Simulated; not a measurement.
# Y: which structure is lowest, part 2 of 3

Which of 3 starting structures gives the lowest energy for Y? Each is relaxed alike.

DFT PBE, scalar-relativistic, plane waves, PAW. The steps go on from the part before.

### Step 6. The relaxation (candidate B)

File input.yaml:

```yaml
crystal:
  lattice:
    - [1.8253862983, 1.0538872707, 8.7249510165]
    - [-1.8253862983, 1.0538872707, 8.7249510165]
    - [0.0, -2.1077745414, 8.7249510165]
  atoms:
    - { symbol: "Y", position: [0.0, 0.0, 0.0] }
    - { symbol: "Y", position: [0.22112445, 0.22112445, 0.22112445] }
    - { symbol: "Y", position: [0.77887555, 0.77887555, 0.77887555] }
basis:
  ecutwfc: 420
kpoints:
  mp_grid: { grid: [15, 15, 15] }
hamiltonian:
  xc: pbe
scf:
  occupations: { method: gaussian, width: 0.1 }
output:
  forces: true
  stress: true
  eigenvalues: true
relax:
  adjacent_minimum: "off"
  f_tol: 0.01
  max_steps: 80
  cell: { stress_tol: 0.05 }
```

The program printed:

```text
Warning: RAYON_NUM_THREADS=1 ignored (pool sized by the plan → 1); use --threads N
basis.fft_grid_basis auto: the FFT boxes are laid along the combinations [[1, 0, -1], [0, 1, -1], [0, 0, 1]] of the cell's own vectors, 3.651, 3.651 and 8.976 Å long. The dense box has 25×25×60 points. Along the cell's own vectors, as sized, it would have 60×60×60, 5.76 times as many. Of the 12 symmetry operations that the crystal satisfies within crystal.symmetry.tolerance (time reversal apart; of a slab, those that keep its plane) the dense box along the cell's own vectors carries 12, and the one as laid loses 8 of those. basis.fft_grid_basis: typed keeps the cell's own vectors: state it where this run's energies or levels are differenced outside the engine with another run's, or held beside a run that keeps those vectors.
Engine: dft, x86_64-unknown-linux-gnu
Pseudopotentials: kind: paw
Pseudopotential: Y, paw, valence charge 11, recommended cutoff 420 eV (normal), Y.paw
Functional definition: PBE
  parameter kappa = 0.804
  parameter beta = 0.06672455060314922
  exchange = pbe_x(kappa = kappa, mu = beta*pi^2/3)
  correlation = pbe_c(beta = beta)
Crystal: 3 atoms, lattice volume = 100.708 Å³
Basis set: ecut = 420 eV, 1937 PW (Γ), FFT grids on a1−a3, a2−a3, a3, exchange–correlation on 50×50×120 points (8 copies of the dense FFT grid, shifted against one another)
Bands: 21, of which v1, the nominal top of the filled ones, is band 17 counted from 1 (16 counted from 0)
Symmetry: 12 space group operations
Space group: R-3m (ITA 166), of the structure as read, at distance tolerance 4.7e-5 Å
k-points: 344 of 3375
Non-local potential: Y, projectors of the file, l = 0: 3, l = 1: 2, l = 2: 2, l = 3: 1
PAW form: soft (Blöchl's): semilocal exchange-correlation on the pseudo side does not see the compensation charge
PAW one-centre angular grid: Y, 590 points (default); XC on 64 Gauss nodes
Initial density: superposition of atomic densities (neutral atoms: chi_scale 0, normalization atom), corrected by the library's trained network
Initial wavefunctions: pseudopotential atomic-orbital guess
Functional: x = pbe(κ = 0.804, μ = 0.2195149727645171), c = pbe(β = 0.06672455060314922)
SCF iter   1: F=—  HF=-11545.995036 eV  |F-HF|=—  |Δ(HF+E_count)|=         —  Δρ=1.77e-3  dr2=8.63e-3  ethr=1.77e-3  ⟨swp⟩=4.3  Hψ=28457  notcnv=0
preconditioner: auto → Kerker (q_TF=auto, 2.265 Å⁻¹)  [metal: Δε(μ)=0.003 eV  Ē_g=2.203 eV  σ=0.100 eV  W_gap=0.02  n_scr=24 (ndim 8)  ℏωp=11.1 eV  f_vac=0.000  D(μ)=4.97/eV (n_scr^D=44)]
SCF iter   2: F=—  HF=-11545.994391 eV  |F-HF|=—  |Δ(HF+E_count)|=   6.45e-4  Δρ=9.82e-4  dr2=1.17e-3  ethr=2.62e-5  ⟨swp⟩=2.3  Hψ=13387  notcnv=0
SCF iter   3: F=—  HF=-11545.994790 eV  |F-HF|=—  |Δ(HF+E_count)|=   3.99e-4  Δρ=3.14e-4  dr2=2.26e-4  ethr=3.53e-6  ⟨swp⟩=1.7  Hψ=7914  notcnv=0
SCF iter   4: F=—  HF=-11545.994814 eV  |F-HF|=—  |Δ(HF+E_count)|=   2.43e-5  Δρ=6.24e-5  dr2=4.12e-6  ethr=6.83e-7  ⟨swp⟩=1.2  Hψ=7383  notcnv=0
SCF iter   5: F=—  HF=-11545.994809 eV  |F-HF|=—  |Δ(HF+E_count)|=   5.74e-6  Δρ=1.43e-5  dr2=2.71e-7  ethr=1.25e-8  ⟨swp⟩=3.0  Hψ=13557  notcnv=0
SCF iter   6: F=-11545.994809 eV  HF=-11545.994809 eV  |F-HF|=2.86e-8  |Δ(HF+E_count)|=   1.67e-8  Δρ=4.29e-6  dr2=4.99e-8  ethr=3.03e-10  ⟨swp⟩=5.3  Hψ=26003  notcnv=0
SCF 1 converged in 6 iterations: F = -11545.994809 eV  dr2 = 4.99e-8
relax step   1: F+E_penalty+E_count = -11545.99480866 eV  Δ(F+E_penalty+E_count) = +0.000e0 eV  max|allowed force component| = 8.822e-2 eV/Å  Δτ_max = 0.0000 Å  P = -1.147 GPa  Ω = 100.708 Å³  (6 SCF iters, dr2 threshold 1.00e-7 eV, accepted)
Crystal: 3 atoms, lattice volume = 97.644 Å³
Basis set: ecut = 420 eV, 1853 PW (Γ), FFT grids on a1−a3, a2−a3, a3, exchange–correlation on 50×50×120 points (8 copies of the dense FFT grid, shifted against one another)
Initial density: handed on by an earlier stage of this run
Initial wavefunctions: those handed on with the density
iter 1 solved again at ethr=2.44e-4 eV; its pass at ethr=3.10e-3 eV (dr2=8.04e-2 eV) is discarded
SCF iter   1: F=—  HF=-11546.012581 eV  |F-HF|=—  |Δ(HF+E_count)|=         —  Δρ=2.52e-3  dr2=8.15e-2  ethr=2.44e-4  ⟨swp⟩=1.0  Hψ=40531  notcnv=0
preconditioner: auto → Kerker (q_TF=auto, 2.277 Å⁻¹)  [metal: Δε(μ)=0.001 eV  Ē_g=2.243 eV  σ=0.100 eV  W_gap=0.01  n_scr=24 (ndim 8)  ℏωp=11.3 eV  f_vac=0.000  D(μ)=4.80/eV (n_scr^D=44)]
SCF iter   2: F=—  HF=-11546.008235 eV  |F-HF|=—  |Δ(HF+E_count)|=   4.35e-3  Δρ=7.17e-4  dr2=3.36e-3  ethr=2.44e-4  ⟨swp⟩=1.0  Hψ=7224  notcnv=0
SCF iter   3: F=—  HF=-11546.007925 eV  |F-HF|=—  |Δ(HF+E_count)|=   3.10e-4  Δρ=3.29e-4  dr2=3.98e-4  ethr=1.02e-5  ⟨swp⟩=1.0  Hψ=7224  notcnv=0
SCF iter   4: F=—  HF=-11546.007856 eV  |F-HF|=—  |Δ(HF+E_count)|=   6.97e-5  Δρ=4.47e-5  dr2=2.77e-6  ethr=1.21e-6  ⟨swp⟩=2.0  Hψ=8692  notcnv=0
SCF iter   5: F=—  HF=-11546.007846 eV  |F-HF|=—  |Δ(HF+E_count)|=   9.49e-6  Δρ=9.15e-6  dr2=1.26e-7  ethr=9.09e-10  ⟨swp⟩=6.6  Hψ=34598  notcnv=0
SCF iter   6: F=-11546.007846 eV  HF=-11546.007846 eV  |F-HF|=6.07e-9  |Δ(HF+E_count)|=   1.83e-8  Δρ=2.27e-6  dr2=1.02e-8  ethr=3.81e-10  ⟨swp⟩=2.0  Hψ=24699  notcnv=0
SCF 2 converged in 6 iterations: F = -11546.007846 eV  dr2 = 1.02e-8
relax step   2: F+E_penalty+E_count = -11546.00784602 eV  Δ(F+E_penalty+E_count) = -1.304e-2 eV  max|allowed force component| = 1.622e-2 eV/Å  Δτ_max = 0.0217 Å  P = -0.006 GPa  Ω = 97.644 Å³  energy of the carried Pulay correction = +7.108e-5 eV  (6 SCF iters, dr2 threshold 3.00e-7 eV, accepted)
Crystal: 3 atoms, lattice volume = 97.618 Å³
iter 1 solved again at ethr=7.73e-6 eV; its pass at ethr=3.10e-3 eV (dr2=2.55e-3 eV) is discarded
SCF iter   1: F=—  HF=-11546.008047 eV  |F-HF|=—  |Δ(HF+E_count)|=         —  Δρ=4.35e-4  dr2=2.55e-3  ethr=7.73e-6  ⟨swp⟩=1.0  Hψ=34643  notcnv=0
preconditioner: auto → Kerker (q_TF=auto, 2.277 Å⁻¹)  [metal: Δε(μ)=0.003 eV  Ē_g=2.242 eV  σ=0.100 eV  W_gap=0.01  n_scr=24 (ndim 8)  ℏωp=11.3 eV  f_vac=0.000  D(μ)=4.64/eV (n_scr^D=44)]
SCF iter   2: F=—  HF=-11546.007910 eV  |F-HF|=—  |Δ(HF+E_count)|=   1.37e-4  Δρ=1.15e-4  dr2=1.10e-4  ethr=7.72e-6  ⟨swp⟩=1.0  Hψ=7224  notcnv=0
SCF iter   3: F=—  HF=-11546.007900 eV  |F-HF|=—  |Δ(HF+E_count)|=   9.55e-6  Δρ=5.22e-5  dr2=1.06e-5  ethr=3.34e-7  ⟨swp⟩=1.0  Hψ=7224  notcnv=0
SCF iter   4: F=—  HF=-11546.007890 eV  |F-HF|=—  |Δ(HF+E_count)|=   1.02e-5  Δρ=7.39e-6  dr2=7.36e-8  ethr=3.22e-8  ⟨swp⟩=2.1  Hψ=8816  notcnv=0
SCF iter   5: F=-11546.007890 eV  HF=-11546.007890 eV  |F-HF|=4.72e-9  |Δ(HF+E_count)|=   3.01e-9  Δρ=1.69e-6  dr2=7.77e-9  ethr=4.98e-11  ⟨swp⟩=5.2  Hψ=31196  notcnv=0
SCF 3 converged in 5 iterations: F = -11546.007890 eV  dr2 = 7.77e-9
relax step   3: F+E_penalty+E_count = -11546.00789024 eV  Δ(F+E_penalty+E_count) = -4.422e-5 eV  max|allowed force component| = 4.684e-3 eV/Å  Δτ_max = 0.0037 Å  P = +0.009 GPa  Ω = 97.618 Å³  energy of the carried Pulay correction = +7.168e-5 eV  (5 SCF iters, dr2 threshold 1.65e-8 eV, accepted)
Initial wavefunctions: pseudopotential atomic-orbital guess (no wavefunctions were taken with the density)
iter 1 solved again at ethr=7.10e-8 eV; its pass at ethr=3.10e-3 eV (dr2=2.34e-5 eV) is discarded
SCF iter   1: F=—  HF=-11546.007823 eV  |F-HF|=—  |Δ(HF+E_count)|=         —  Δρ=1.03e-5  dr2=1.72e-8  ethr=7.10e-8  ⟨swp⟩=3.1  Hψ=49602  notcnv=0
preconditioner: auto → Kerker (q_TF=auto, 2.277 Å⁻¹)  [metal: Δε(μ)=0.002 eV  Ē_g=2.242 eV  σ=0.100 eV  W_gap=0.01  n_scr=24 (ndim 8)  ℏωp=11.3 eV  f_vac=0.000  D(μ)=4.66/eV (n_scr^D=44)]
SCF iter   2: F=—  HF=-11546.007814 eV  |F-HF|=—  |Δ(HF+E_count)|=   8.93e-6  Δρ=5.23e-6  dr2=4.39e-9  ethr=5.22e-11  ⟨swp⟩=2.1  Hψ=12989  notcnv=0
SCF iter   3: F=—  HF=-11546.007814 eV  |F-HF|=—  |Δ(HF+E_count)|=   6.72e-9  Δρ=5.13e-7  dr2=2.60e-10  ethr=1.33e-11  ⟨swp⟩=2.0  Hψ=12539  notcnv=0
SCF iter   4: F=-11546.007814 eV  HF=-11546.007814 eV  |F-HF|=1.27e-11  |Δ(HF+E_count)|=  2.36e-11  Δρ=1.35e-7  dr2=2.56e-11  ethr=1.00e-12  ⟨swp⟩=4.8  Hψ=30110  notcnv=0
SCF 4 converged in 4 iterations: F = -11546.007814 eV  dr2 = 2.56e-11
relax step   4: F+E_penalty+E_count = -11546.00781406 eV  Δ(F+E_penalty+E_count) = +7.618e-5 eV  max|allowed force component| = 4.647e-3 eV/Å  Δτ_max = 0.0000 Å  P = +0.009 GPa  Ω = 97.618 Å³  stress off target by 1.13e-2 GPa  SCF on the basis re-selected at this cell (its energy is not comparable with the rows above)  (4 SCF iters)
basis re-selected at this cell: Δ(F+E_penalty+E_count) = +7.618e-5 eV, ΔP = +0.000 GPa vs the last step (what re-selecting the basis moved, of the pressure what is left beyond the Pulay correction that the steps carried, after the strain that the cell walked since its last selection, with what the two solves' SCF thresholds leave and, on support functions, any second-order correction that the steps lacked; it is no measure of the basis error at this ecutwfc). This SCF's stress stands 1.13e-2 GPa from its target on what of the cell is left free (relax.cell.stress_tol is 5.00e-2 GPa) and its largest allowed force component is 4.65e-3 eV/Å (relax.f_tol is 1.00e-2 eV/Å): within both
SCF converged after 4 iterations
Free energy (F): -11546.007814 eV
Harris-Foulkes:  -11546.007814 eV  (|F-HF|=1.27e-11)
Internal energy: -11545.984501 eV  (E = F + TS)
E sigma→0 (E₀):  -11545.996158 eV
Entropy (-TS):   -0.023313 eV (-7.771 meV/atom)
Fermi energy:    9.469787 eV
--- Per-component energies (eV) ---
  E_band       = -361.153970
  E_kinetic    = 913.839111
  E_local      = -1832.735173  (includes V_loc(G=0)·N_el)
  E_nonlocal   = 150.568224
  E_hartree    = 581.332940
  E_xc         = -518.797186
  E_vxc        = -595.608677  (∫ρ·V_xc dr)
  E_paw        = -8476.118061  (= ΣΔE_a)
  E_vpaw       = -159.883336  (= ΣTr[D̂ρ^β])
  E_aug_tail   = 0.000010  (compensation charges beyond the density's cutoff)
  E_ewald      = -2364.074366
  E_smearing   = -0.023313  (= −TS)
  E_closure    = -0.000000  (closes the sum)
  Σ components = -11546.007814   (vs F -11546.007814, Δ=0.00e0)
--- Forces (eV/Å), atoms counted from 1 ---
  atom   1  Y      0.00000000    -0.00000000    -0.00000000
  atom   2  Y     -0.00000000    -0.00000000     0.00464745
  atom   3  Y      0.00000000     0.00000000    -0.00464745
  max |Σ_I F_I| component: 1.33e-31 eV/Å
--- Stress (GPa, compression-positive) ---
        0.007922       0.000000       0.000000
        0.000000       0.007922      -0.000000
        0.000000       0.000000       0.011270
  P = ⅓ Tr σ = 0.0090 GPa (0.090 kbar)
--- Band table (eV; the first three rows and the last of 344) ---
  k-point 0: bands = ["-33.1753", "-33.1245", "-33.1070", "-13.3236", "-13.3233", "-12.9663", "-12.9663", "-12.9425", "-12.9425", "-12.8842", "-12.8842", "-12.8662", "4.7783", "6.9270", "6.9463", "10.0214", "10.1139", "11.0715", "11.0715", "11.2916", "11.2916"]
  k-point 1: bands = ["-33.1729", "-33.1232", "-33.1056", "-13.3318", "-13.3095", "-12.9821", "-12.9712", "-12.9559", "-12.9474", "-12.9029", "-12.8867", "-12.8698", "4.8759", "6.9615", "7.0825", "9.9377", "10.0433", "10.9584", "11.0850", "11.1443", "11.3752"]
  k-point 2: bands = ["-33.1663", "-33.1195", "-33.1018", "-13.3329", "-13.2954", "-13.0268", "-12.9904", "-12.9849", "-12.9609", "-12.9549", "-12.8940", "-12.8801", "5.1598", "7.1355", "7.3863", "9.7337", "9.8593", "10.6521", "10.7853", "11.3454", "11.4094"]
  k-point 343: bands = ["-33.1630", "-33.1437", "-33.0951", "-13.4590", "-13.0442", "-13.0254", "-12.9933", "-12.9834", "-12.9245", "-12.9225", "-12.9062", "-12.8994", "5.5197", "5.5802", "7.6625", "10.1608", "10.6868", "10.7769", "10.9563", "11.1594", "11.3576"]
--- Relaxed structure (3 steps of the walk, 3 accepted, 1 SCFs on fresh bases) ---
  F+E_penalty+E_count = -11546.00781406 eV   max|allowed force component| = 4.647e-3 eV/Å   (the final SCF, on the basis selected at the relaxed cell)
  cell:  # Å, volume = 97.6184 Å³
    - [1.8077881240507518, 1.04372696005851, 8.622757109390648]
    - [-1.8077881240507518, 1.04372696005851, 8.622757109390648]
    - [-6.894831638769548e-18, -2.08745392011702, 8.622757109390648]
  atoms:
    - { symbol: Y, position: [-5.522869197827116e-21, -5.522869197827089e-21, -5.522869197826949e-21] }
    - { symbol: Y, position: [0.22181140291127507, 0.22181140291127507, 0.22181140291127507] }
    - { symbol: Y, position: [0.7781885970887248, 0.7781885970887248, 0.7781885970887248] }
```

Run time: 2.4 min. Hardware: 1 thread of an x86-64 CPU, shared host; peak memory 0.86 GiB.

The steps of the relaxation:

```csv
step,energy from step 1 (eV/cell),largest force component (eV/Å),pressure (GPa),volume (Å³)
1,0.0000,0.0882,-1.15,100.71
2,-0.0130,0.0162,-0.01,97.64
3,-0.0131,0.0047,0.01,97.62
4,-0.0130,0.0046,0.01,97.62
```

Step 1 is the start. Step 4 repeats the geometry before it on a plane-wave basis chosen anew for that cell, so its energy need not be comparable with the rows above.

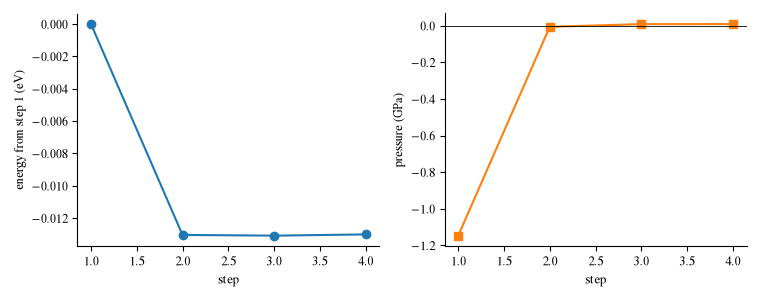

Energy and pressure along the relaxation.

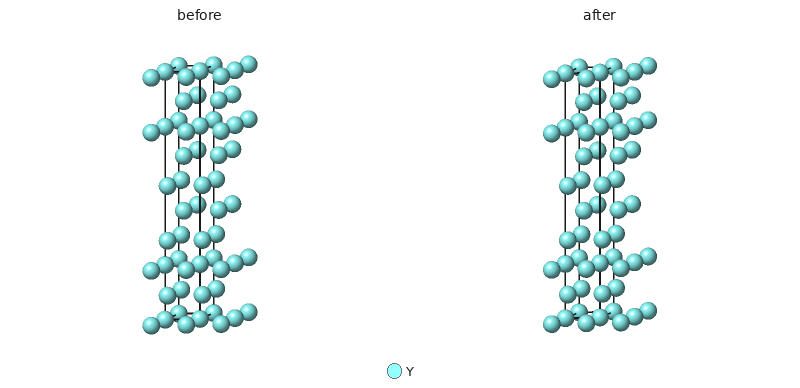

The structure before (left) and after (right) the relaxation, drawn at the same scale.

Lengths and angles in the start's conventional setting:

|  | before | after | change |
| --- | --- | --- | --- |
| a (Å) | 3.651 | 3.616 | -1.0 % |
| b (Å) | 3.651 | 3.616 | -1.0 % |
| c (Å) | 26.175 | 25.868 | -1.2 % |
| volume (Å³/atom) | 33.57 | 32.54 | -3.1 % |
| shortest distance (Å) | 3.545 | 3.535 | -0.3 % |
| space group (0.01 Å) | R-3m | R-3m | same |

The run keeps the 12 symmetry operations of the start, so it could not have lowered the symmetry.

### Step 7. Candidate C: structure listed in a database for this formula (P6_3/mmc, No. 194)

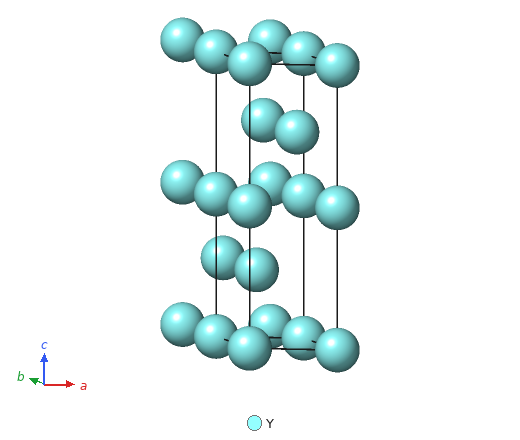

The start of candidate C, seen slightly off an axis (yttrium teal); 1×2×1 cells, with atoms on the faces drawn twice.

```cif
data_structure
_symmetry_space_group_name_H-M 'P6_3/mmc'
_symmetry_Int_Tables_number 194
_cell_length_a 3.6425
_cell_length_b 3.6425
_cell_length_c 11.8441
_cell_angle_alpha 90.000
_cell_angle_beta 90.000
_cell_angle_gamma 120.000
_cell_volume 136.10
loop_
_atom_site_label
_atom_site_type_symbol
_atom_site_symmetry_multiplicity
_atom_site_Wyckoff_symbol
_atom_site_fract_x
_atom_site_fract_y
_atom_site_fract_z
_atom_site_occupancy
Y1 Y 2 a 0.00000 0.00000 0.00000 1
Y2 Y 2 c 0.33333 0.66667 0.25000 1
```

### Step 8. A first look at the start (candidate C)

File input.yaml:

```yaml
crystal:
  lattice:
    - [3.6425441402, 0.0, 0.0]
    - [-1.8212720701, 3.1545357598, 0.0]
    - [0.0, 0.0, 11.84413035]
  atoms:
    - { symbol: "Y", position: [0.0, 0.0, 0.0] }
    - { symbol: "Y", position: [0.33333333, 0.66666667, 0.25] }
    - { symbol: "Y", position: [0.0, 0.0, 0.5] }
    - { symbol: "Y", position: [0.66666667, 0.33333333, 0.75] }
basis:
  ecutwfc: 420
kpoints:
  mp_grid: { grid: [6, 6, 2] }
hamiltonian:
  xc: pbe
scf:
  occupations: { method: gaussian, width: 0.1 }
  lower_state_search: "off"
output:
  forces: true
  stress: true
  eigenvalues: true
```

The program printed (excerpt; [...] marks lines left out):

```text
Warning: RAYON_NUM_THREADS=1 ignored (pool sized by the plan → 1); use --threads N
[...]
[... 3 set-up lines as earlier in the session ...]
[...]
Crystal: 4 atoms, lattice volume = 136.095 Å³
Basis set: ecut = 420 eV, 2631 PW (Γ), exchange–correlation on 50×50×160 points (8 copies of the dense FFT grid, shifted against one another)
[...]
  atom   1  Y      0.00000000     0.00000000     0.00000000
  atom   2  Y     -0.00000000    -0.00000000     0.00000000
  atom   3  Y      0.00000000    -0.00000000     0.00000000
  atom   4  Y      0.00000000     0.00000000    -0.00000000
[...]
--- Stress (GPa, compression-positive) ---
       -1.452625      -0.000000       0.000000
       -0.000000      -1.452625      -0.000000
        0.000000      -0.000000      -2.458879
  P = ⅓ Tr σ = -1.7880 GPa (-17.880 kbar)
--- Band table (eV; the first three rows and the last of 14) ---
[... band rows left out ...]
[...]
```

Wall time 2.6 s (1 thread of an x86-64 CPU, shared host); peak memory 0.42 GiB.

From the probe: pressure -1.8 GPa, largest force 0.00 eV/Å, gap on this mesh none (metal). The gap decides the next run's mesh: 15×15×4 points.

(Continued in part 3 of 3.)
